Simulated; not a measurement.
**Zr_Si (0) in a 126-atom cell of Si3N4 (P6_3/m)**

One charge state (0) of a substitutional impurity in Si3N4 (P6_3/m), run in a cell of 126 host atoms with 1 Si taken out and 1 Zr put in.

Method: plane-wave PAW DFT, PBEsol; relaxation and single points of a defect supercell.

### 1. Starting point

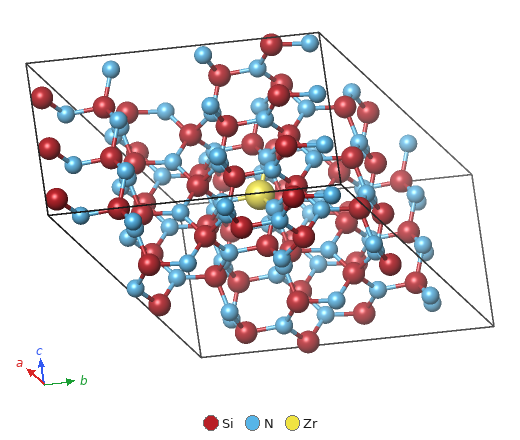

The cell as given, from a free direction (silicon red, nitrogen blue, zirconium yellow). Some periodic images of atoms are drawn too.

The cell holds 126 atoms: 53 Si, 72 N and 1 Zr. Cell: a = 13.206 Å, b = 13.206 Å, c = 8.731 Å, α = 90.0°, β = 90.0°, γ = 120.0°. It derives from Si3N4 (space group P6_3/m). Nearest the centre at fractional (0.353, 0.473, 0.583): Zr44 at 0.00 Å, N62 at 1.73 Å, N113 at 1.74 Å, N71 at 1.74 Å, N67 at 1.74 Å, Si86 at 2.91 Å, Si2 at 2.91 Å, Si56 at 3.00 Å.

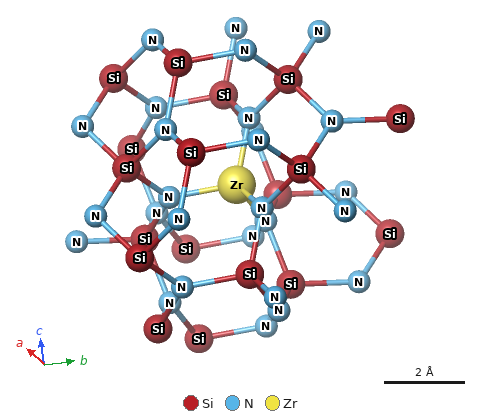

The atoms within 5 Å of the centre.

Screening for the image-charge correction: ε∞ = (4.29, 4.29, 4.37), ε0 = (8.29, 8.29, 8.25), from a response run on this crystal (DFPT, PBEsol) at that run's own cell.

The cell's shortest repeat is 8.7 Å.

### 2. Geometry, PBEsol

Each atom starts 0.05 Å or so off its site in a random direction: a symmetric start keeps its symmetry, and would miss off-centre moves and Jahn–Teller distortions. Forces are taken at one point at (¼, ¼, ¼).

Input file q0.relax/input.yaml:

```yaml
crystal:
  lattice:
    - [11.43668588, 6.60297367, 0.0]
    - [-11.43668588, 6.60297367, 0.0]
    - [0.0, 0.0, 8.73076733]
  atoms:
    - { symbol: Si, position: [0.01950046, 0.80655545, 0.25] }
    - { symbol: Si, position: [0.3528338, 0.47322211, 0.25] }
    - { symbol: Si, position: [0.68616713, 0.13988878, 0.25] }
    - { symbol: Si, position: [0.21294502, 0.01950046, 0.08333333] }
    - { symbol: Si, position: [0.54627835, 0.68616713, 0.08333333] }
    - { symbol: Si, position: [0.87961168, 0.3528338, 0.08333333] }
    - { symbol: Si, position: [0.13988878, 0.45372165, 0.08333333] }
    - { symbol: Si, position: [0.47322211, 0.12038832, 0.08333333] }
    - { symbol: Si, position: [0.80655545, 0.78705498, 0.08333333] }
    - { symbol: Si, position: [0.19344455, 0.21294502, 0.25] }
    - { symbol: Si, position: [0.52677789, 0.87961168, 0.25] }
    - { symbol: Si, position: [0.86011122, 0.54627835, 0.25] }
    - { symbol: Si, position: [0.12038832, 0.6471662, 0.25] }
    - { symbol: Si, position: [0.45372165, 0.31383287, 0.25] }
    - { symbol: Si, position: [0.78705498, 0.98049954, 0.25] }
    - { symbol: Si, position: [0.31383287, 0.86011122, 0.08333333] }
    - { symbol: Si, position: [0.6471662, 0.52677789, 0.08333333] }
    - { symbol: Si, position: [0.98049954, 0.19344455, 0.08333333] }
    - { symbol: "N", position: [0.0, 0.66666667, 0.25] }
    - { symbol: "N", position: [0.33333333, 0.33333333, 0.25] }
    - { symbol: "N", position: [0.66666667, 0.0, 0.25] }
    - { symbol: "N", position: [0.0, 0.33333333, 0.08333333] }
    - { symbol: "N", position: [0.33333333, 0.0, 0.08333333] }
    - { symbol: "N", position: [0.66666667, 0.66666667, 0.08333333] }
    - { symbol: "N", position: [0.21345843, 0.45653274, 0.25] }
    - { symbol: "N", position: [0.54679176, 0.12319941, 0.25] }
    - { symbol: "N", position: [0.8801251, 0.78986608, 0.25] }
    - { symbol: "N", position: [0.09025902, 0.8801251, 0.08333333] }
    - { symbol: "N", position: [0.42359235, 0.54679176, 0.08333333] }
    - { symbol: "N", position: [0.75692569, 0.21345843, 0.08333333] }
    - { symbol: "N", position: [0.12319941, 0.57640765, 0.08333333] }
    - { symbol: "N", position: [0.45653274, 0.24307431, 0.08333333] }
    - { symbol: "N", position: [0.78986608, 0.90974098, 0.08333333] }
    - { symbol: "N", position: [0.21013392, 0.09025902, 0.25] }
    - { symbol: "N", position: [0.54346726, 0.75692569, 0.25] }
    - { symbol: "N", position: [0.87680059, 0.42359235, 0.25] }
    - { symbol: "N", position: [0.1198749, 0.21013392, 0.08333333] }
    - { symbol: "N", position: [0.45320824, 0.87680059, 0.08333333] }
    - { symbol: "N", position: [0.78654157, 0.54346726, 0.08333333] }
    - { symbol: "N", position: [0.24307431, 0.78654157, 0.25] }
    - { symbol: "N", position: [0.57640765, 0.45320824, 0.25] }
    - { symbol: "N", position: [0.90974098, 0.1198749, 0.25] }
    - { symbol: Si, position: [0.01950046, 0.80655545, 0.58333333] }
    - { symbol: Zr, position: [0.3528338, 0.47322211, 0.58333333] }
    - { symbol: Si, position: [0.68616713, 0.13988878, 0.58333333] }
    - { symbol: Si, position: [0.21294502, 0.01950046, 0.41666667] }
    - { symbol: Si, position: [0.54627835, 0.68616713, 0.41666667] }
    - { symbol: Si, position: [0.87961168, 0.3528338, 0.41666667] }
    - { symbol: Si, position: [0.13988878, 0.45372165, 0.41666667] }
    - { symbol: Si, position: [0.47322211, 0.12038832, 0.41666667] }
    - { symbol: Si, position: [0.80655545, 0.78705498, 0.41666667] }
    - { symbol: Si, position: [0.19344455, 0.21294502, 0.58333333] }
    - { symbol: Si, position: [0.52677789, 0.87961168, 0.58333333] }
    - { symbol: Si, position: [0.86011122, 0.54627835, 0.58333333] }
    - { symbol: Si, position: [0.12038832, 0.6471662, 0.58333333] }
    - { symbol: Si, position: [0.45372165, 0.31383287, 0.58333333] }
    - { symbol: Si, position: [0.78705498, 0.98049954, 0.58333333] }
    - { symbol: Si, position: [0.31383287, 0.86011122, 0.41666667] }
    - { symbol: Si, position: [0.6471662, 0.52677789, 0.41666667] }
    - { symbol: Si, position: [0.98049954, 0.19344455, 0.41666667] }
    - { symbol: "N", position: [0.0, 0.66666667, 0.58333333] }
    - { symbol: "N", position: [0.33333333, 0.33333333, 0.58333333] }
    - { symbol: "N", position: [0.66666667, 0.0, 0.58333333] }
    - { symbol: "N", position: [0.0, 0.33333333, 0.41666667] }
    - { symbol: "N", position: [0.33333333, 0.0, 0.41666667] }
    - { symbol: "N", position: [0.66666667, 0.66666667, 0.41666667] }
    - { symbol: "N", position: [0.21345843, 0.45653274, 0.58333333] }
    - { symbol: "N", position: [0.54679176, 0.12319941, 0.58333333] }
    - { symbol: "N", position: [0.8801251, 0.78986608, 0.58333333] }
    - { symbol: "N", position: [0.09025902, 0.8801251, 0.41666667] }
    - { symbol: "N", position: [0.42359235, 0.54679176, 0.41666667] }
    - { symbol: "N", position: [0.75692569, 0.21345843, 0.41666667] }
    - { symbol: "N", position: [0.12319941, 0.57640765, 0.41666667] }
    - { symbol: "N", position: [0.45653274, 0.24307431, 0.41666667] }
    - { symbol: "N", position: [0.78986608, 0.90974098, 0.41666667] }
    - { symbol: "N", position: [0.21013392, 0.09025902, 0.58333333] }
    - { symbol: "N", position: [0.54346726, 0.75692569, 0.58333333] }
    - { symbol: "N", position: [0.87680059, 0.42359235, 0.58333333] }
    - { symbol: "N", position: [0.1198749, 0.21013392, 0.41666667] }
    - { symbol: "N", position: [0.45320824, 0.87680059, 0.41666667] }
    - { symbol: "N", position: [0.78654157, 0.54346726, 0.41666667] }
    - { symbol: "N", position: [0.24307431, 0.78654157, 0.58333333] }
    - { symbol: "N", position: [0.57640765, 0.45320824, 0.58333333] }
    - { symbol: "N", position: [0.90974098, 0.1198749, 0.58333333] }
    - { symbol: Si, position: [0.01950046, 0.80655545, 0.91666667] }
    - { symbol: Si, position: [0.3528338, 0.47322211, 0.91666667] }
    - { symbol: Si, position: [0.68616713, 0.13988878, 0.91666667] }
    - { symbol: Si, position: [0.21294502, 0.01950046, 0.75] }
    - { symbol: Si, position: [0.54627835, 0.68616713, 0.75] }
    - { symbol: Si, position: [0.87961168, 0.3528338, 0.75] }
    - { symbol: Si, position: [0.13988878, 0.45372165, 0.75] }
    - { symbol: Si, position: [0.47322211, 0.12038832, 0.75] }
    - { symbol: Si, position: [0.80655545, 0.78705498, 0.75] }
    - { symbol: Si, position: [0.19344455, 0.21294502, 0.91666667] }
    - { symbol: Si, position: [0.52677789, 0.87961168, 0.91666667] }
    - { symbol: Si, position: [0.86011122, 0.54627835, 0.91666667] }
    - { symbol: Si, position: [0.12038832, 0.6471662, 0.91666667] }
    - { symbol: Si, position: [0.45372165, 0.31383287, 0.91666667] }
    - { symbol: Si, position: [0.78705498, 0.98049954, 0.91666667] }
    - { symbol: Si, position: [0.31383287, 0.86011122, 0.75] }
    - { symbol: Si, position: [0.6471662, 0.52677789, 0.75] }
    - { symbol: Si, position: [0.98049954, 0.19344455, 0.75] }
    - { symbol: "N", position: [0.0, 0.66666667, 0.91666667] }
    - { symbol: "N", position: [0.33333333, 0.33333333, 0.91666667] }
    - { symbol: "N", position: [0.66666667, 0.0, 0.91666667] }
    - { symbol: "N", position: [0.0, 0.33333333, 0.75] }
    - { symbol: "N", position: [0.33333333, 0.0, 0.75] }
    - { symbol: "N", position: [0.66666667, 0.66666667, 0.75] }
    - { symbol: "N", position: [0.21345843, 0.45653274, 0.91666667] }
    - { symbol: "N", position: [0.54679176, 0.12319941, 0.91666667] }
    - { symbol: "N", position: [0.8801251, 0.78986608, 0.91666667] }
    - { symbol: "N", position: [0.09025902, 0.8801251, 0.75] }
    - { symbol: "N", position: [0.42359235, 0.54679176, 0.75] }
    - { symbol: "N", position: [0.75692569, 0.21345843, 0.75] }
    - { symbol: "N", position: [0.12319941, 0.57640765, 0.75] }
    - { symbol: "N", position: [0.45653274, 0.24307431, 0.75] }
    - { symbol: "N", position: [0.78986608, 0.90974098, 0.75] }
    - { symbol: "N", position: [0.21013392, 0.09025902, 0.91666667] }
    - { symbol: "N", position: [0.54346726, 0.75692569, 0.91666667] }
    - { symbol: "N", position: [0.87680059, 0.42359235, 0.91666667] }
    - { symbol: "N", position: [0.1198749, 0.21013392, 0.75] }
    - { symbol: "N", position: [0.45320824, 0.87680059, 0.75] }
    - { symbol: "N", position: [0.78654157, 0.54346726, 0.75] }
    - { symbol: "N", position: [0.24307431, 0.78654157, 0.91666667] }
    - { symbol: "N", position: [0.57640765, 0.45320824, 0.91666667] }
    - { symbol: "N", position: [0.90974098, 0.1198749, 0.91666667] }
  host:
    repeats: [1, 1, 3]
    atoms:
      - { symbol: Si, position: [0.01950046, 0.80655545, 0.75] }
      - { symbol: Si, position: [0.3528338, 0.47322211, 0.75] }
      # ... 40 more atoms of the perfect host
basis:
  ecutwfc: 420
  xc_grid: 2
hamiltonian:
  xc: pbesol
  pseudopotentials: { kind: paw, paw: { folder: soft_1 }, xc_functional: pbe }
kpoints:
  mp_grid: { grid: [1, 1, 1], shift: [0.25, 0.25, 0.25] }
scf:
  occupations: { method: fixed }
  max_iter: 60
output:
  forces: true
  charged_corrections:
    epsilon: [4.29, 4.29, 4.37]
    static_epsilon: [8.29, 8.29, 8.25]
    defect_position: [0.352834, 0.473222, 0.583333]
relax:
  f_tol: 0.02
  max_steps: 80
  random_displacement: { amplitude: 0.05, seed: 4637 }
checkpoint:
  write: "../q0.relax.run"
  compress: false
  write_wavefunctions: true
  write_every: 100000
```

Launch:

```sh
dft run input.yaml --threads 4 --pin off --max-ram 15073MiB --backend cpu --events-out ev --progress --plain --runs-dir out
```

Numbers of over 12 decimals in the logs are rounded to 6 here.

The log of the run:

```text
[... repeated set-up lines and file paths are left out, and long positions are rounded to six places ...]
Engine: dft, x86_64-unknown-linux-gnu
Pseudopotentials: kind: paw
Pseudopotential: Si, paw, valence charge 4, recommended cutoff 420 eV (normal), soft_1/Si.paw
Pseudopotential: N, paw, valence charge 5, recommended cutoff 420 eV (normal), soft_1/N.paw
Pseudopotential: Zr, paw, valence charge 12, recommended cutoff 420 eV (normal), soft_1/Zr.paw
Functional definition: PBEsol
  exchange = pbesol_x
  correlation = pbesol_c
Crystal: 126 atoms, lattice volume = 1318.628 Å³
Basis set: ecut = 420 eV, 25805 PW (Γ), exchange–correlation on 180×180×120 points (8 copies of the dense FFT grid, shifted against one another)
Bands: 418, of which v1, the nominal top of the filled ones, is band 292 counted from 1 (291 counted from 0)
Symmetry: 1 space group operations
k-points: 1
Non-local potential: Si, projectors of the file, l = 0: 2, l = 1: 2, l = 2: 1
Non-local potential: N, projectors of the file, l = 0: 2, l = 1: 2, l = 2: 1
Non-local potential: Zr, projectors of the file, l = 0: 3, l = 1: 2, l = 2: 2, l = 3: 1
PAW form: soft (Blöchl's): semilocal exchange-correlation on the pseudo side does not see the compensation charge
PAW frozen core: Si, regenerated for the run's functional, and the local potential with it (the file was generated under x = pbe(κ = 0.804, μ = 0.219515), c = pbe(β = 0.066725))
PAW frozen core: N, regenerated for the run's functional, and the local potential with it (the file was generated under x = pbe(κ = 0.804, μ = 0.219515), c = pbe(β = 0.066725))
PAW frozen core: Zr, regenerated for the run's functional, and the local potential with it (the file was generated under x = pbe(κ = 0.804, μ = 0.219515), c = pbe(β = 0.066725))
PAW one-centre angular grid: Si, 110 points (default); XC on 64 Gauss nodes
PAW one-centre angular grid: N, 110 points (default); XC on 64 Gauss nodes
PAW one-centre angular grid: Zr, 590 points (default); XC on 64 Gauss nodes
Initial density: superposition of atomic densities (chi_scale 0.1, normalization cell, long waves kept (reshape's long-wave potential 0.41 eV rms))
Initial wavefunctions: pseudopotential atomic-orbital guess
Functional: x = pbesol(κ = 0.804, μ = 0.123457), c = pbesol(β = 0.046)
SCF iter   1: F=—  HF=-64565.536334 eV  |F-HF|=—  |Δ(HF+E_count)|=         —  Δρ=1.49e-1  dr2=3.24e2  ethr=3.10e-3  ⟨swp⟩=6.0  Hψ=1654  notcnv=0  defer=124
preconditioner: auto → Resta (q_TF=auto, 2.382 Å⁻¹)  ε∞=3.6  [insulator: Δε(μ)=1.893 eV  Ē_g=15.196 eV  n_scr=282 (ndim 8)  ℏωp=24.5 eV  f_vac=0.010  ε∞_Penn≈3.6]
SCF iter   2: F=—  HF=-64466.723022 eV  |F-HF|=—  |Δ(HF+E_count)|=    9.88e1  Δρ=4.90e-2  dr2=2.29e1  ethr=3.10e-3  ⟨swp⟩=5.0  Hψ=948  notcnv=0  defer=123
SCF iter   3: F=—  HF=-64461.939451 eV  |F-HF|=—  |Δ(HF+E_count)|=    4.78e0  Δρ=2.31e-2  dr2=4.19e0  ethr=3.10e-3  ⟨swp⟩=5.0  Hψ=811  notcnv=0  defer=123
SCF iter   4: F=—  HF=-64461.266910 eV  |F-HF|=—  |Δ(HF+E_count)|=   6.73e-1  Δρ=2.94e-3  dr2=1.51e-1  ethr=7.18e-4  ⟨swp⟩=5.0  Hψ=596  notcnv=0  defer=124
SCF iter   5: F=—  HF=-64461.290282 eV  |F-HF|=—  |Δ(HF+E_count)|=   2.34e-2  Δρ=1.25e-3  dr2=2.47e-2  ethr=2.59e-5  ⟨swp⟩=4.0  Hψ=726  notcnv=0  defer=124
SCF iter   6: F=—  HF=-64461.305721 eV  |F-HF|=—  |Δ(HF+E_count)|=   1.54e-2  Δρ=7.78e-4  dr2=8.94e-3  ethr=4.22e-6  ⟨swp⟩=3.0  Hψ=591  notcnv=0  defer=124
SCF iter   7: F=—  HF=-64461.307000 eV  |F-HF|=—  |Δ(HF+E_count)|=   1.28e-3  Δρ=1.51e-4  dr2=4.99e-4  ethr=1.53e-6  ⟨swp⟩=2.0  Hψ=711  notcnv=0  defer=124
SCF iter   8: F=—  HF=-64461.307983 eV  |F-HF|=—  |Δ(HF+E_count)|=   9.83e-4  Δρ=8.05e-5  dr2=8.97e-5  ethr=8.55e-8  ⟨swp⟩=2.0  Hψ=585  notcnv=0  defer=124
SCF iter   9: F=—  HF=-64461.308028 eV  |F-HF|=—  |Δ(HF+E_count)|=   4.51e-5  Δρ=3.07e-5  dr2=1.26e-5  ethr=1.54e-8  ⟨swp⟩=2.0  Hψ=585  notcnv=0  defer=124
SCF iter  10: F=-64461.308033 eV  HF=-64461.308033 eV  |F-HF|=7.89e-7  |Δ(HF+E_count)|=   4.77e-6  Δρ=7.71e-6  dr2=7.48e-7  ethr=1.71e-9  ⟨swp⟩=4.0  Hψ=1223  notcnv=0
SCF 1 converged in 10 iterations: F = -64461.308033 eV  dr2 = 7.48e-7
  greatest PAW one-centre occupation: 0.999 electrons in one spin orbital (limit 2), on the Zr atom at site 43 (counted from 0), in its partial waves of l = 0
relax step   1: F+E_penalty+E_count = -64461.30803334 eV  Δ(F+E_penalty+E_count) = +0.000e0 eV  max|allowed force component| = 1.021e1 eV/Å  Δτ_max = 0.0000 Å  (10 SCF iters, dr2 threshold 1.00e-5 eV, accepted)
[... the SCF cycles and remarks between the steps are left out from here to the last step ...]
relax step   2: F+E_penalty+E_count = -64468.36911693 eV  Δ(F+E_penalty+E_count) = -7.061e0 eV  max|allowed force component| = 2.887e0 eV/Å  Δτ_max = 0.1866 Å  (6 SCF iters, dr2 threshold 1.00e-4 eV, accepted)
relax step   3: F+E_penalty+E_count = -64470.35398808 eV  Δ(F+E_penalty+E_count) = -1.985e0 eV  max|allowed force component| = 1.002e0 eV/Å  Δτ_max = 0.2000 Å  (6 SCF iters, dr2 threshold 1.00e-4 eV, accepted)
relax step   4: F+E_penalty+E_count = -64470.46279659 eV  Δ(F+E_penalty+E_count) = -1.088e-1 eV  max|allowed force component| = 4.444e-1 eV/Å  Δτ_max = 0.1181 Å  (5 SCF iters, dr2 threshold 8.03e-5 eV, accepted)
relax step   5: F+E_penalty+E_count = -64470.49034870 eV  Δ(F+E_penalty+E_count) = -2.755e-2 eV  max|allowed force component| = 3.347e-2 eV/Å  Δτ_max = 0.0283 Å  (5 SCF iters, dr2 threshold 2.38e-5 eV, accepted)
SCF iter   1: F=—  HF=-64470.491638 eV  |F-HF|=—  |Δ(HF+E_count)|=         —  Δρ=2.33e-4  dr2=6.03e-4  ethr=1.51e-6  ⟨swp⟩=5.0  Hψ=796  notcnv=0  defer=124
SCF iter   2: F=—  HF=-64470.491484 eV  |F-HF|=—  |Δ(HF+E_count)|=   1.54e-4  Δρ=1.18e-4  dr2=1.40e-4  ethr=1.03e-7  ⟨swp⟩=2.0  Hψ=594  notcnv=0  defer=124
SCF iter   3: F=—  HF=-64470.491424 eV  |F-HF|=—  |Δ(HF+E_count)|=   6.01e-5  Δρ=3.69e-5  dr2=1.54e-5  ethr=2.40e-8  ⟨swp⟩=2.0  Hψ=589  notcnv=0  defer=119
SCF iter   4: F=—  HF=-64470.490713 eV  |F-HF|=—  |Δ(HF+E_count)|=   7.12e-4  Δρ=9.38e-6  dr2=9.12e-7  ethr=2.64e-9  ⟨swp⟩=2.0  Hψ=519  notcnv=0  defer=119
SCF iter   5: F=—  HF=-64470.490713 eV  |F-HF|=—  |Δ(HF+E_count)|=   8.22e-8  Δρ=3.27e-6  dr2=1.47e-7  ethr=1.56e-10  ⟨swp⟩=2.0  Hψ=589  notcnv=0  defer=119
SCF iter   6: F=-64470.490713 eV  HF=-64470.490713 eV  |F-HF|=5.39e-9  |Δ(HF+E_count)|=   7.65e-9  Δρ=1.02e-6  dr2=1.32e-8  ethr=1.71e-11  ⟨swp⟩=4.0  Hψ=1225  notcnv=0
SCF 6 converged in 6 iterations: F = -64470.490713 eV  dr2 = 1.32e-8
relax step   6: F+E_penalty+E_count = -64470.49071279 eV  Δ(F+E_penalty+E_count) = -3.641e-4 eV  max|allowed force component| = 1.662e-2 eV/Å  Δτ_max = 0.0039 Å  (6 SCF iters, accepted)
NSCF: frozen V_eff on 1 k-points
the band table was solved once a step of the walk had ended and its energy, with any forces and stress, was formed, with the checks that follow a solve (2204 applications of the Hamiltonian). They found nothing against the state; [...]
SCF converged after 6 iterations
Free energy (F): -64470.490713 eV
Harris-Foulkes:  -64470.490713 eV  (|F-HF|=5.39e-9)
Internal energy: -64470.490713 eV  (E = F + TS)
E sigma→0 (E₀):  -64470.490713 eV
Fermi energy:    8.036401 eV
--- Per-component energies (eV) ---
  E_band       = 397.964802
  E_kinetic    = 12247.937484
  E_local      = -19145.279033  (includes V_loc(G=0)·N_el)
  E_nonlocal   = 3731.691203
  E_hartree    = 6766.905219
  E_xc         = -7479.113426
  E_vxc        = -8275.628959  (∫ρ·V_xc dr)
  E_paw        = -38209.677541  (= ΣΔE_a)
  E_vpaw       = -1694.631976  (= ΣTr[D̂ρ^β])
  E_aug_tail   = 0.064722  (compensation charges beyond the density's cutoff)
  E_ewald      = -22386.880893
  E_core_change = 3.861553  (= ΣΔE_core)
  E_smearing   = -0.000000  (= −TS)
  E_closure    = 0.000000  (closes the sum)
  Σ components = -64470.490713   (vs F -64470.490713, Δ=0.00e0)
--- Forces (eV/Å), atoms counted from 1 ---
  atom   1  Si     0.00060956    -0.00074607     0.00038177
  atom   2  Si     0.00102126     0.00121810     0.00125733
  [... 41 atoms left out ...]
  atom  44  Zr    -0.01662166     0.01157941    -0.00384344
  [... 2 atoms left out ...]
  atom  47  Si     0.00404843     0.00585781    -0.00250466
  [... 4 atoms left out ...]
  atom  52  Si     0.00453913     0.00015251     0.00037417
  [... 3 atoms left out ...]
  atom  56  Si     0.00613803     0.00229339    -0.00021376
  [... 5 atoms left out ...]
  atom  62  N     -0.00010355    -0.01082976    -0.00116064
  [... 4 atoms left out ...]
  atom  67  N      0.00203063     0.00206787    -0.00011943
  [... 3 atoms left out ...]
  atom  71  N     -0.00308933    -0.00095423    -0.00077195
  [... 14 atoms left out ...]
  atom  86  Si     0.00046858     0.00033066     0.00054236
  [... 26 atoms left out ...]
  atom 113  N     -0.00325076    -0.00083958     0.00165586
  [... 13 atoms left out ...]
  max |Σ_I F_I| component: 1.81e-5 eV/Å
--- Band table (eV) ---
  k-point 0: bands = ["-39.1360", "-17.6887", "-17.6213", "-17.4954", [... 410 left out ...] "17.2272", "17.2498", "17.3055", "17.3318"]
--- Relaxed structure (6 steps of the walk, 6 accepted, 0 SCFs on fresh bases) ---
  F+E_penalty+E_count = -64470.49071279 eV   max|allowed force component| = 1.662e-2 eV/Å
  atoms:
    - { symbol: Si, position: [0.019471, 0.805536, 0.248587] }
    - { symbol: Si, position: [0.353500, 0.476082, 0.244011] }
    [... 41 atoms left out ...]
    - { symbol: Zr, position: [0.364502, 0.475132, 0.583225] }
    [... 2 atoms left out ...]
    - { symbol: Si, position: [0.555247, 0.695307, 0.410476] }
    [... 4 atoms left out ...]
    - { symbol: Si, position: [0.187108, 0.201413, 0.583223] }
    [... 3 atoms left out ...]
    - { symbol: Si, position: [0.455129, 0.307281, 0.583215] }
    [... 5 atoms left out ...]
    - { symbol: N, position: [0.328332, 0.309403, 0.583271] }
    [... 4 atoms left out ...]
    - { symbol: N, position: [0.203093, 0.455880, 0.583233] }
    [... 3 atoms left out ...]
    - { symbol: N, position: [0.437325, 0.559035, 0.390295] }
    [... 14 atoms left out ...]
    - { symbol: Si, position: [0.353493, 0.476091, 0.922428] }
    [... 26 atoms left out ...]
    - { symbol: N, position: [0.437285, 0.559069, 0.776151] }
    [... 13 atoms left out ...]
```

Wall time 3.2 min (4 threads of Intel Xeon Platinum 8259CL at 2.50GHz (Skylake/Cascade Lake), shared host); peak memory 3.2 GiB.

(Part 1 of 2 ends here.)

[Logs are printed without paths, hosts, clocks, repeated set-up lines and the standing remarks that a program may print on its own settings, such as how far it seeks lower states.]

[Hosts, paths, dates, database ids (printed as entryN), source tags and the programs' standing remarks are cut or masked in the printed files.]

[A defect's name tells the site on which it was built; relaxed atoms can leave that site.]

[For some hosts the program warned that the k-mesh of the response run may be too coarse for force constants and the static dielectric constant; such warnings are not shown here.]
